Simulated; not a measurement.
# Which axis? Three views of PbO₂

Plattnerite (PbO₂) in the tetragonal space group P4₂/mnm, with a = 4.999 Å and c = 3.411 Å. The picture shows the structure after relaxing cell and atoms with PBEsol.

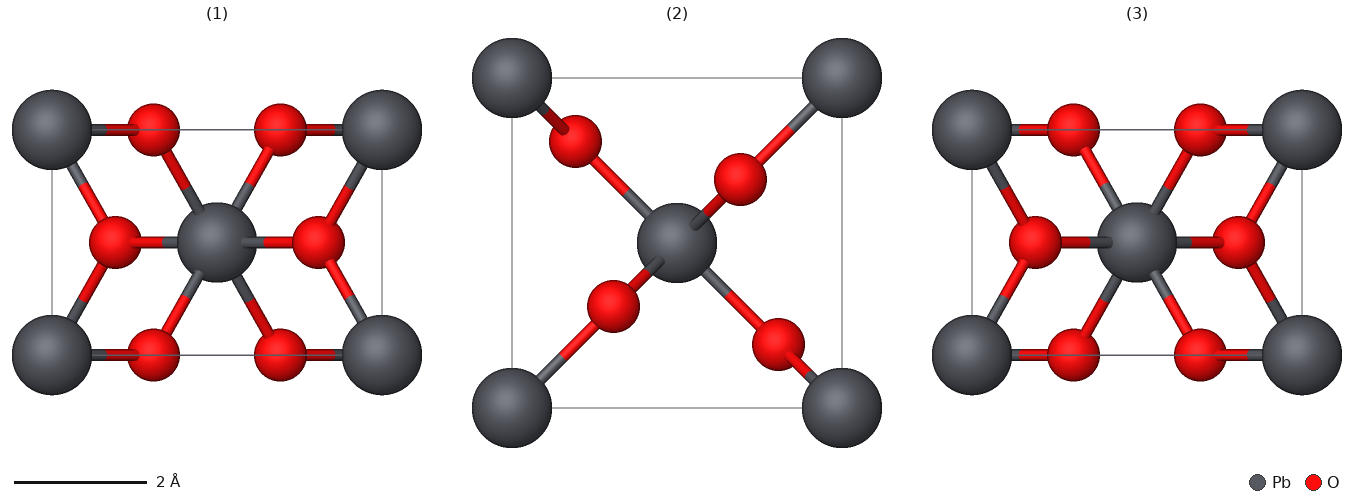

**Which panel looks down c?** Panel (2). Down c the outline of a tetragonal cell is a square, 5.00 Å on a side. The other two show rectangles of 5.00 by 3.41 Å.

Atoms that lie behind one another merge in such a view: the 15 balls drawn show at 11 places down a, 11 places down b and 9 places down c.

Cost of the run (cell relaxation, PBEsol, PbO2, 6 atoms, k-mesh 6×6×8, cutoff 420 eV): 15 s of wall time on 4 threads of Arm Neoverse V1, shared host.
